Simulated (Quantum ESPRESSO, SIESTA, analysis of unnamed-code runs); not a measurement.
# Levels of P_C in SiC (F-43m), rung by rung (SIESTA and Quantum ESPRESSO), part 2 of 3

We place the charge-transition levels of P_C in SiC (F-43m) with atom-centred orbitals, then repeat the energies at other levels of method to see what holds. Model: a cell of 54 host atoms with 1 C taken out and 1 P put in.

SIESTA and Quantum ESPRESSO ; SIESTA numerical-orbital DFT, PBEsol, DZP basis, PseudoDojo 0.4.1 potentials converted to PSML; charged supercells in a uniform background, point-charge correction with alignment at far sites.

So far. Step 2 (Band edges): The gap at this level is 1.23 eV.

## 3. Relaxing each charge state

Level of this step: SIESTA numerical-orbital DFT, PBEsol, DZP basis, PseudoDojo 0.4.1 potentials converted to PSML; relaxation of all atoms of a defect supercell (SIESTA).

Each state starts from the atoms near the defect displaced at random, so that no symmetry of the ideal site is imposed. An odd electron count needs spin polarisation, and the total moment is held fixed to keep the state apart from its neighbours in spin. Charge 0 is shown in full.

The input, defect.fdf:

```
SystemName                      Si27PC26
SystemLabel                     defect
NumberOfSpecies                 3
NumberOfAtoms                   54
%block ChemicalSpeciesLabel
  1   14 Si
  2    6 C
  3   15 P
%endblock ChemicalSpeciesLabel
LatticeConstant                 1.0 Ang
%block LatticeVectors
     0.000003000     6.564408000     6.564408000
     6.564408000     0.000003000     6.564408000
     6.564408000     6.564408000     0.000003000
%endblock LatticeVectors
AtomicCoordinatesFormat         Fractional
%block AtomicCoordinatesAndAtomicSpecies
     0.000001066     0.000001066     0.000001066  1
     0.083332324     0.083332324     0.083332324  2
     0.000001066     0.000001066     0.333334400  1
     0.083332324     0.083332324     0.416665657  2
     0.000001066     0.000001066     0.666667733  1
     0.078239823     0.083903481     0.748978271  2
     0.000001066     0.333334400     0.000001066  1
     0.083332324     0.416665657     0.083332324  2
     0.000001066     0.333334400     0.333334400  1
     0.081435007     0.420476516     0.411346382  2
     0.004478825     0.331025897     0.669474366  1
     0.085474466     0.410125407     0.751497742  2
     0.000001066     0.666667733     0.000001066  1
     0.081558318     0.753309216     0.077941904  2
     0.001031241     0.664605850     0.328742842  1
     0.080296039     0.755189793     0.412463358  2
    -0.001796151     0.673239037     0.664603344  1
     0.081498162     0.754221777     0.744683554  2
     0.333334400     0.000001066     0.000001066  1
     0.416665657     0.083332324     0.083332324  2
     0.333334400     0.000001066     0.333334400  1
     0.414518219     0.083954345     0.412336496  2
     0.327619170     0.000600863     0.666785295  1
     0.417929624     0.079955470     0.755680544  2
     0.333334400     0.333334400     0.000001066  1
     0.423100673     0.413547810     0.082505602  2
     0.331617448     0.335336059     0.338242841  1
     0.411394526     0.414684003     0.420253691  3
     0.327225437     0.335784814     0.666497041  1
     0.412652704     0.413453257     0.751954868  2
     0.338772953     0.668373865    -0.003616902  1
     0.413413323     0.750518147     0.089359055  2
     0.339073664     0.662497919     0.330752718  1
     0.420396029     0.744461244     0.419998397  2
     0.333918512     0.671903809     0.661176823  1
     0.416665657     0.749998991     0.749998991  2
     0.666667733     0.000001066     0.000001066  1
     0.750638573     0.079756088     0.080300338  2
     0.673164792    -0.003234884     0.331792226  1
     0.756450879     0.080402955     0.414008836  2
     0.668268280     0.002878716     0.668738297  1
     0.756108010     0.081345072     0.745906798  2
     0.665336747     0.327893994     0.002022806  1
     0.744981555     0.421991828     0.081690377  2
     0.667330269     0.328155134     0.338798386  1
     0.756132032     0.415923984     0.412339252  2
     0.671857417     0.327981520     0.667848588  1
     0.749998991     0.416665657     0.749998991  2
     0.671420945     0.663458163    -0.004229830  1
     0.749899739     0.755146033     0.077744591  2
     0.671886232     0.666586852     0.333730326  1
     0.749998991     0.749998991     0.416665657  2
     0.666667733     0.666667733     0.666667733  1
     0.749998991     0.749998991     0.749998991  2
%endblock AtomicCoordinatesAndAtomicSpecies
%block kgrid.MonkhorstPack
    2   0   0  0.50
    0   2   0  0.50
    0   0   2  0.50
%endblock kgrid.MonkhorstPack
XC.Functional                   GGA
XC.Authors                      PBEsol
PAO.BasisSize                   DZP
PAO.EnergyShift                 0.005 Ry
Mesh.Cutoff                     300 Ry
Spin                            polarized
%block DM.InitSpin
    27   0.200
    28   0.200
    29   0.200
    33   0.200
    45   0.200
%endblock DM.InitSpin
Spin.Fix                        true
Spin.Total                      1.0
OccupationFunction              FD
ElectronicTemperature           0.01 eV
MaxSCFIterations                150
SCF.MustConverge                true
SCF.Mixer.Method                Pulay
SCF.Mixer.Weight                0.1
SCF.Mixer.History               10
SCF.DM.Tolerance                3.0e-4
SCF.H.Tolerance                 3.0e-3 eV
WriteForces                     true
Charge.Mulliken                 end
SaveRho                         true
SaveElectrostaticPotential      true
Charge.Hirshfeld                end
Charge.Voronoi                  end
MD.TypeOfRun                    Broyden
MD.Steps                        90
MD.MaxForceTol                  0.04 eV/Ang
MD.MaxDispl                     0.15 Ang
WriteCoorStep                   true
AtomCoorFormatOut               Fractional
```

Launch:

```sh
OMP_NUM_THREADS=1 siesta defect.fdf > defect.out
```

What it wrote:

```text
Version         : 5.4.2

                           ***********************
                           *  WELCOME TO SIESTA  *
                           ***********************

[...]
reinit: Reading from file defect.fdf

reinit: -----------------------------------------------------------------------
reinit: System Name: Si27PC26
reinit: -----------------------------------------------------------------------
reinit: System Label: defect
reinit: -----------------------------------------------------------------------

[...]
initatom: Reading input for the pseudopotentials and atomic orbitals ----------
Species number:   1 Atomic number:   14 Label: Si
Species number:   2 Atomic number:    6 Label: C
Species number:   3 Atomic number:   15 Label: P

[... pseudopotential checks and orbital generation ...]

prinput: Basis input

PAO.BasisType split

%block ChemicalSpeciesLabel
    1   14 Si                      # Species index, atomic number, species label
    2    6 C                       # Species index, atomic number, species label
    3   15 P                       # Species index, atomic number, species label
%endblock ChemicalSpeciesLabel

%block PAO.Basis                 # Define Basis set
# WARNING: This information might be incomplete!
Si                    2                    # Species label, number of l-shells
 n=3   0   2                         # n, l, Nzeta
   5.819      3.988
   1.000      1.000
 n=3   1   2 P   1                   # n, l, Nzeta, Polarization, NzetaPol
   7.489      5.207
   1.000      1.000
C                     2                    # Species label, number of l-shells
 n=2   0   2                         # n, l, Nzeta
   4.859      3.157
   1.000      1.000
 n=2   1   2 P   1                   # n, l, Nzeta, Polarization, NzetaPol
   5.984      3.889
   1.000      1.000
P                     2                    # Species label, number of l-shells
 n=3   0   2                         # n, l, Nzeta
   5.233      3.525
   1.000      1.000
 n=3   1   2 P   1                   # n, l, Nzeta, Polarization, NzetaPol
[...]
%endblock PAO.Basis

prinput: ----------------------------------------------------------------------

coor:   Atomic-coordinates input format  =     Fractional

[...]
siesta: System type = bulk

initatomlists: Number of atoms, orbitals, and projectors:     54   702   712

[... echo of the settings ...]

siesta: k-grid: Number of k-points = 4
siesta: k-points from Monkhorst-Pack grid
siesta: k-cutoff (effective) =     9.283 Ang
siesta: k-point supercell and displacements
siesta: k-grid:     2     0     0      0.500
siesta: k-grid:     0     2     0      0.500
siesta: k-grid:     0     0     2      0.500

diag: Algorithm                                     = D&C
diag: Absolute tolerance                            =  0.100E-15
diag: Orthogonalization factor                      =  0.100E-05

superc: Internal auxiliary supercell:     3 x     3 x     3  =      27
superc: Number of atoms, orbitals, and projectors:   1458  18954  19224

                     ====================================
                        Begin Broyden opt. move =      0
                     ====================================

[...]
superc: Internal auxiliary supercell:     3 x     3 x     3  =      27
superc: Number of atoms, orbitals, and projectors:   1458  18954  19224

outcell: Unit cell vectors (Ang):
        0.000003    6.564408    6.564408
        6.564408    0.000003    6.564408
        6.564408    6.564408    0.000003

outcell: Cell vector modules (Ang)   :    9.283475    9.283475    9.283475
outcell: Cell angles (23,13,12) (deg):     60.0000     60.0000     60.0000
outcell: Cell volume (Ang**3)        :    565.7394
[...]
Initializing Density Matrix...

[...]
DM filled with atomic data (user-defined):

InitMesh: MESH = 80 x 80 x 80 = 512000
InitMesh: Mesh cutoff (required, used) =   300.000   307.859 Ry

[...]
iscf     Eharris(eV)        E_KS(eV)     FreeEng(eV)     dDmax     Ef_up Ef_dn(eV) dHmax(eV)
   scf:    1    -7214.979665    -7494.370280    -7494.370435  0.925917 -4.977702 -8.289818  6.726183
[...]
scf:    2    -7534.199119    -7515.199166    -7515.199347  0.030560 -5.076249 -7.871865  4.909601
[...]
scf:    3    -7555.999551    -7541.192991    -7541.193241  0.076327 -5.228402 -6.829830  2.825317
[...]
scf:    4    -7542.192969    -7542.353085    -7542.353223  0.044813 -4.945624 -6.568858  1.518529
[...]
scf:    5    -7541.828287    -7542.376470    -7542.376678  0.028101 -5.147761 -6.551641  2.088797
[...]
scf:    6    -7542.622324    -7542.576158    -7542.576306  0.023142 -5.035596 -6.532673  0.099003
[...]
scf:    7    -7542.592682    -7542.585601    -7542.585737  0.004044 -5.037604 -6.527271  0.168215
[...]
scf:    8    -7542.587789    -7542.587011    -7542.587146  0.000833 -5.044415 -6.522182  0.051987
[...]
scf:    9    -7542.588793    -7542.587984    -7542.588115  0.001043 -5.047854 -6.517943  0.034018
[...]
scf:   10    -7542.588144    -7542.588075    -7542.588205  0.000335 -5.050012 -6.517319  0.011787
[...]
spin moment: {S} , |S| = {        0.0        0.0    1.00000 }     1.00000

SCF Convergence by DM+H criterion
[...]
Re-using DM from previous geometries...
Number of DMs in history: 1
 DM extrapolation coefficients:
1   1.00000
New DM after history re-use:

[...]
iscf     Eharris(eV)        E_KS(eV)     FreeEng(eV)     dDmax     Ef_up Ef_dn(eV) dHmax(eV)
   scf:    1    -7548.813670    -7548.812384    -7548.812397  0.000607 -4.673499 -6.568824  0.025975
[...]
scf:    2    -7548.809935    -7548.811684    -7548.811696  0.000386 -4.674165 -6.569889  0.081932
[...]
scf:    3    -7548.812656    -7548.812472    -7548.812485  0.000289 -4.673654 -6.569277  0.001743
     spin moment: {S} , |S| = {        0.0        0.0    1.00000 }     1.00000

SCF Convergence by DM+H criterion
[...]
SCF cycle converged after 3 iterations

[...]
siesta: E_KS(eV) =            -7548.8125

siesta: Atomic forces (eV/Ang):
     1    0.005023    0.011707   -0.006674
     2   -0.002486    0.009467    0.001460
     3    0.002186    0.001935   -0.006125
     4    0.008553   -0.001100   -0.009639
     5    0.002580    0.011065   -0.006891
     6    0.000534    0.012770   -0.005344
     7   -0.011480    0.005218    0.008186
     8   -0.002842    0.009547   -0.005553
     9    0.010876   -0.003369   -0.009324
    10    0.002478    0.001770   -0.004399
[...]
50    0.009024   -0.001699   -0.008201
    51    0.010386   -0.006660   -0.005958
    52    0.007759   -0.006509   -0.003279
    53    0.003738    0.006084   -0.007381
    54    0.001873    0.006376    0.009352
   Tot    0.002835    0.001840    0.000903
   Max    0.035034
   Res    0.009078    sqrt( Sum f_i^2 / 3N )
   Max    0.035034    constrained

Stress tensor Voigt[x,y,z,yz,xz,xy] (kbar):      -45.30      -45.28      -45.36        3.73        3.74        3.64
[...]
outcoor: Relaxed atomic coordinates (fractional):
    0.00025568   -0.00012844   -0.00113824   1       1  Si
    0.08347953    0.08326006    0.08264206   2       2  C
    0.00065000   -0.00018362    0.33262778   1       3  Si
    0.08401593    0.08299276    0.41599156   2       4  C
    0.00024761   -0.00016107    0.66596624   1       5  Si
    0.08358384    0.08341060    0.74907762   2       6  C
   -0.00007300    0.33330188   -0.00020460   1       7  Si
    0.08350188    0.41704763    0.08237691   2       8  C
    0.00127760    0.33273102    0.33209021   1       9  Si
    0.07928843    0.41736225    0.41672595   2      10  C
   -0.00057583    0.33265925    0.66676860   1      11  Si
    0.07883850    0.41740241    0.75277751   2      12  C
    0.00055058    0.66709765   -0.00161571   1      13  Si
    0.08397451    0.75006052    0.08200911   2      14  C
    0.00031119    0.66732797    0.33129669   1      15  Si
    0.08007892    0.75277465    0.41626893   2      16  C
   -0.00020682    0.66740395    0.66633790   1      17  Si
    0.08407733    0.75010784    0.74866609   2      18  C
    0.33351617   -0.00027281   -0.00005350   1      19  Si
    0.41752598    0.08288416    0.08268012   2      20  C
[...]
0.41653957    0.41555208    0.41715893   3      28  P
[...]
0.69889552    0.32212712    0.32270529   1      45  Si
    0.75378383    0.41684117    0.41685254   2      46  C
    0.66750438    0.33256509    0.66682246   1      47  Si
    0.75013825    0.41655018    0.74976342   2      48  C
    0.66779309    0.66701104   -0.00107156   1      49  Si
    0.75084122    0.74975669    0.08243016   2      50  C
    0.66829145    0.66676274    0.33187993   1      51  Si
    0.75099983    0.74965478    0.41582365   2      52  C
    0.66711247    0.66639238    0.66573965   1      53  Si
    0.75023084    0.74967803    0.74933695   2      54  C

[...]
siesta: Final energy (eV):
siesta:  Band Struct. =   -2754.536192
siesta:       Kinetic =    4218.183189
siesta:       Hartree =     831.579937
[...]
siesta:         Exch. =   -2448.665981
siesta:         Corr. =    -307.406940
[...]
siesta:   Exch.-corr. =   -2756.072921
siesta:  Ion-electron =   -5644.786877
siesta:       Ion-ion =   -4197.715799
[...]
siesta:         Total =   -7548.812472
siesta:      Fermi_up =      -4.673654
siesta:      Fermi_dn =      -6.569277

siesta: Stress tensor (static) (eV/Ang**3):
siesta:    -0.028274    0.002271    0.002332
siesta:     0.002271   -0.028263    0.002329
siesta:     0.002333    0.002328   -0.028313

siesta: Cell volume =        565.739362 Ang**3

siesta: Pressure (static):
siesta:                Solid            Molecule  Units
siesta:           0.00030805          0.00030781  Ry/Bohr**3
siesta:           0.02828350          0.02826192  eV/Ang**3
siesta:          45.31516053         45.28059481  kBar

[...]
mulliken: Qtot =      109.000

[...]
mulliken: Qtot =      108.000

Mulliken Atomic Populations:
Atom #   charge [q] valence [e]      Sz [e]  Species
     1    -0.130041    4.130041    0.027731  Si
     2     0.087591    3.912409    0.006697  C
     3    -0.121125    4.121125    0.033344  Si
     4     0.090154    3.909846    0.005465  C
     5    -0.128158    4.128158    0.027869  Si
     6     0.114318    3.885682    0.004189  C
     7    -0.121741    4.121741    0.033536  Si
     8     0.089639    3.910361    0.005558  C
     9    -0.119675    4.119675    0.036886  Si
    10     0.121540    3.878460    0.004899  C
    11    -0.122943    4.122943    0.028490  Si
    12     0.122192    3.877808    0.003512  C
    13    -0.128143    4.128143    0.027808  Si
    14     0.114509    3.885491    0.004116  C
    15    -0.122758    4.122758    0.028394  Si
    16     0.122348    3.877652    0.003459  C
    17    -0.121093    4.121093    0.029183  Si
    18     0.114464    3.885536    0.003856  C
    19    -0.121451    4.121451    0.033508  Si
    20     0.089753    3.910247    0.005550  C
[...]
28     0.462026    4.537974    0.020498  P
[...]
45    -0.156867    4.156867    0.040455  Si
    46     0.122350    3.877650    0.005236  C
    47    -0.121913    4.121913    0.029566  Si
    48     0.113492    3.886508    0.003521  C
    49    -0.120818    4.120818    0.029031  Si
    50     0.114662    3.885338    0.003799  C
    51    -0.121439    4.121439    0.029413  Si
    52     0.113598    3.886402    0.003500  C
    53    -0.097345    4.097345    0.027922  Si
    54     0.112301    3.887699    0.003457  C
 Total    -0.000000                1.000000

[...]
Job completed
```

The steps and moves of this run count from the displaced start.

Step by step:

```
step  energy less that of the first step (eV)  largest force (eV/Å)
   0                                   0.0000               13.9401
   1                                  -5.7109                2.2918
   2                                  -6.1179                0.5658
   3                                  -6.1938                0.3074
   4                                  -6.2133                0.1044
   5                                  -6.2189                0.0888
   6                                  -6.2224                0.0574
   7                                  -6.2244                0.0421
```

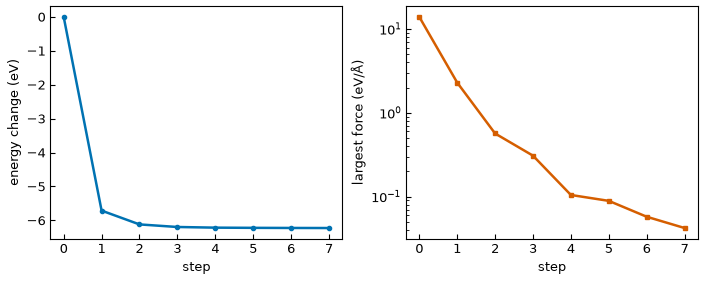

Energy and largest force along the relaxation.

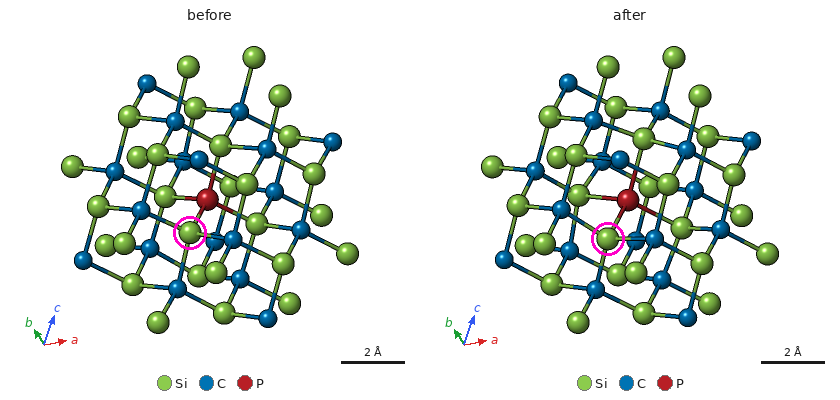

Before and after: the atoms that start within 5 Å of the centre. Si27, which moves most, is ringed if it is among them.

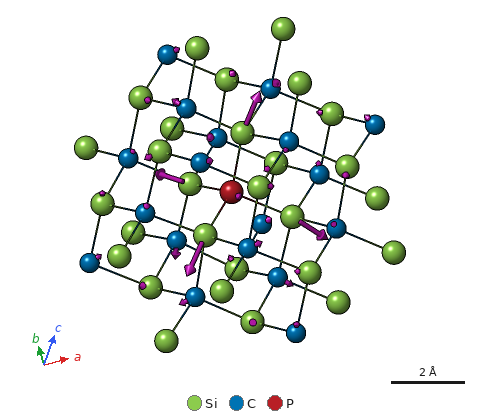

Displacements in the relaxation near the centre, exaggerated; the longest in the cell stands for 0.29 Å.

The atoms that moved most (Å):

```
atom      dx      dy      dz  length
Si27  -0.195  -0.165  -0.147   0.295
Si33   0.176  -0.157   0.131   0.270
Si29   0.127   0.183  -0.122   0.254
Si45  -0.145   0.102   0.168   0.244
 C32  -0.055  -0.041   0.043   0.081
 C30   0.030   0.038   0.056   0.074
 C12   0.056  -0.035   0.004   0.066
 C44  -0.049   0.036   0.019   0.064
```

Neighbours of P28 at the end:

```
atom  distance (Å)
Si29         2.140
Si33         2.140
Si45         2.140
Si27         2.143
 C24         3.122
 C22         3.123
 C10         3.124
 C12         3.125
 C16         3.127
 C40         3.128
 C30         3.128
 C44         3.130
 C26         3.130
 C34         3.135
 C46         3.135
 C32         3.135
```

Energies on the run's own zero. States near gap, by row:

```
spin  k  band  energy (eV)  filled by count
  up  0   105       -7.343                1
  up  0   106       -7.342                1
  up  0   107       -6.863                1
  up  0   108       -6.862                1
  up  0   109       -4.756                1
  up  0   110       -4.586                0
  up  0   111       -4.583                0
  up  0   112       -3.908                0
  up  0   113       -3.893                0
  up  1   105       -7.493                1
  up  1   106       -7.451                1
  up  1   107       -7.199                1
  up  1   108       -6.974                1
  up  1   109       -5.224                1
  up  1   110       -4.043                0
  up  1   111       -3.943                0
  up  1   112       -3.524                0
  up  1   113       -3.433                0
down  0   104       -7.467                1
down  0   105       -7.333                1
down  0   106       -7.332                1
down  0   107       -6.853                1
down  0   108       -6.852                1
down  0   109       -4.639                0
down  0   110       -4.506                0
down  0   111       -4.503                0
down  0   112       -3.823                0
down  1   104       -7.522                1
down  1   105       -7.481                1
down  1   106        -7.44                1
down  1   107       -7.187                1
down  1   108       -6.965                1
down  1   109       -5.131                0
down  1   110       -3.955                0
down  1   111       -3.873                0
down  1   112       -3.436                0
```

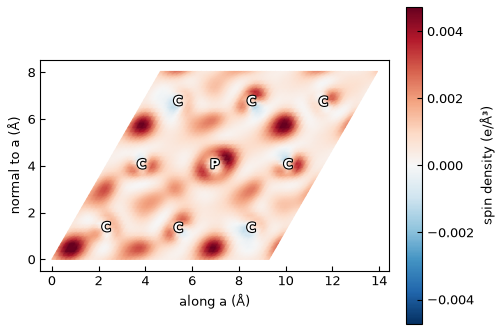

Spin density in the ac plane at fractional y = 0.417, through the centre, with atoms of C and P within 0.45 Å of it.

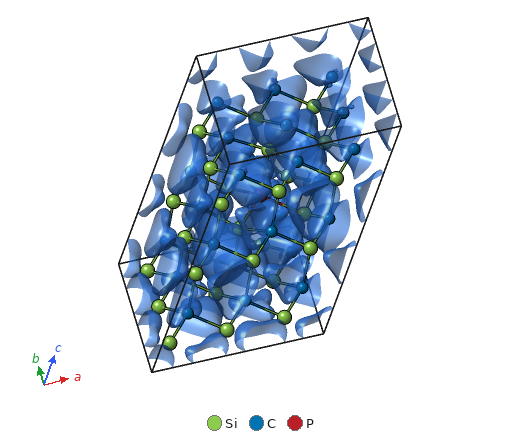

Surface of spin density = 0.003 e/Å³, which holds about 50 % of the integral of its size.

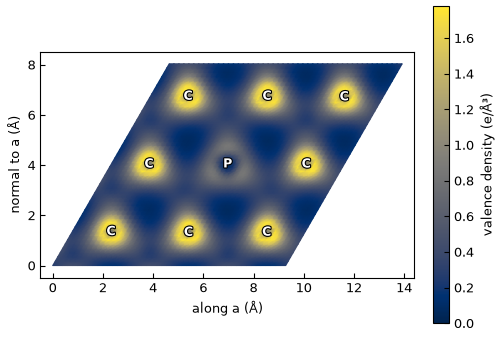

Valence density in the ac plane at fractional y = 0.417, through the centre, with atoms of C and P within 0.45 Å of it. It is the smooth field of the valence electrons, not physical close to the nuclei.

The states that were run, at 2×2×2 shifted by half a step, on 1 MPI rank of Arm Neoverse V1, shared host:

```
charge  moment (μB)    outcome  structures computed  largest displacement of a host atom from its site (Å)  lowest empty less highest filled level (eV)
    +1            0  converged                    8                                                   0.25                                         1.69
    −1            0  converged                    8                                                   0.26                                         0.18
     0            1  converged                    8                                                   0.25                                        -0.37
```

At charge 0 filled and empty levels, counted over both spins and all k-points, touch or overlap: the last carrier shares a level or a band, or the held moment keeps an electron of one spin above an empty level of the other.

Against the host's sites the lattice moves most at charge −1 (0.26 Å); the smallest move among the states is 0.25 Å.

(Part 2 of 3 ends here.)

[Logs are printed without paths, hosts, clocks, repeated set-up lines and the standing remarks that a program may print on its own settings, such as how far it seeks lower states.]

[Hosts, paths, dates, database ids (printed as entryN), source tags and the programs' standing remarks are cut or masked in the printed files.]

[For some hosts the program warned that the k-mesh of the response run may be too coarse for force constants and the static dielectric constant; such warnings are not shown here.]

[Charge tables in the logs are Mulliken or Hirshfeld populations, whose sizes and signs can differ; where basis functions stand at a vacancy, SIESTA counts their charge against the missing atom's valence.]

[In relaxation paths of CP2K, step 0 can be the structure after the first move, since the trajectory file begins there, and the last row can be the final structure solved once more.]

[This study's Quantum ESPRESSO runs used version 7.5.]
